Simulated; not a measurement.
**Rb2HgN: what a guessed cell relaxes into**

The task: take a trial cell of Rb2HgN to zero force and stress.

Method: DFT PBE, scalar-relativistic, plane waves, PAW.

1 further run of the same task is left out (it didn't finish).

**1. The system as given**

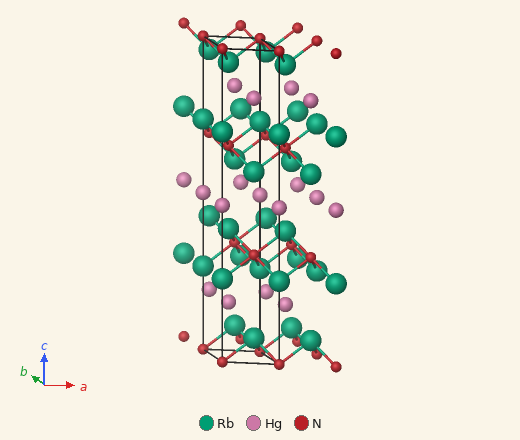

Start, viewed slightly off an axis; rubidium teal, mercury pink, nitrogen red. 2×2×1 cells are drawn. Atoms on the faces are drawn again on the opposite ones. The cell drawn here is the conventional one.

Coordinates:

```
CELL_PARAMETERS angstrom
2.13130 1.23050 7.91238
-2.13130 1.23050 7.91238
0.00000 -2.46101 7.91238
ATOMIC_POSITIONS crystal
Rb 0.73460 0.73460 0.73460
Rb 0.26540 0.26540 0.26540
Hg 0.50000 0.50000 0.50000
N 0.00000 0.00000 0.00000
```

The cell is invented: species swapped into a database cell of DyTlSe2 (R-3m, No. 166), with N on the Dy sites, Hg on the Tl sites and Rb on the Se sites. Its size is a rough estimate.

**2. The guess as it stands, on a coarse mesh**

The input, input.yaml:

```yaml
crystal:
  lattice:
    - [2.13129624, 1.23050446, 7.91238156]
    - [-2.13129624, 1.23050446, 7.91238156]
    - [0.0, -2.46100892, 7.91238156]
  atoms:
    - { symbol: Rb, position: [0.7346006, 0.7346006, 0.7346006] }
    - { symbol: Rb, position: [0.2653994, 0.2653994, 0.2653994] }
    - { symbol: Hg, position: [0.5, 0.5, 0.5] }
    - { symbol: "N", position: [0.0, 0.0, 0.0] }
basis:
  ecutwfc: 420
kpoints:
  mp_grid: { grid: [6, 6, 6] }
hamiltonian:
  xc: pbe
scf:
  occupations: { method: gaussian, width: 0.1 }
  lower_state_search: "off"
output:
  forces: true
  stress: true
  eigenvalues: true
```

The run is started by

```console
dft run input.yaml --threads 1 --pin off --max-ram 2560MiB --backend cpu --events-out ev --progress --plain --runs-dir out
```

The log of the run, cut to the lines that bear on the results:

```text
[...]
SCF converged after 11 iterations
Free energy (F): -20729.260405 eV
[...]
E sigma→0 (E₀):  -20729.226719 eV
Entropy (-TS):   -0.067371 eV (-16.843 meV/atom)
Fermi energy:    6.240684 eV
[...]
--- Forces (eV/Å), atoms counted from 1 ---
  atom   1  Rb     0.00000000    -0.00000000    -0.86152186
  atom   2  Rb     0.00000000     0.00000000     0.86152186
  atom   3  Hg     0.00000000     0.00000000     0.00000000
  atom   4  N     -0.00000000     0.00000000     0.00000000
[...]
--- Stress (GPa, compression-positive) ---
        1.813339      -0.000000      -0.000000
       -0.000000       1.813339       0.000000
       -0.000000       0.000000       2.455050
  P = ⅓ Tr σ = 2.0272 GPa (20.272 kbar)
--- Band table (eV; the first three rows and the last of 32) ---
  k-point 0: bands = ["-109.3750", "-57.8411", "-57.8127", "-57.8127", "-20.4329", "-20.3949", "-5.6766", "-4.4905", "-4.4357", "-4.4357", "-4.3692", "-4.3692", "-4.0288", "-1.3809", "-1.2789", "-1.2789", "-1.2440", "-1.2440", "0.9954", "5.2335", "6.2249", "6.2249", "7.9741", "10.0361", [...]
[...]
```

Run time: 7.1 s. Hardware: 1 thread of Arm Neoverse V1, shared host; peak memory 0.4 GiB.

Read-out: pressure 2.0 GPa, largest force 0.86 eV/Å, gap on this mesh none (metal). A cheap, loose relaxation comes first.

(Continued in part 2 of 3.)
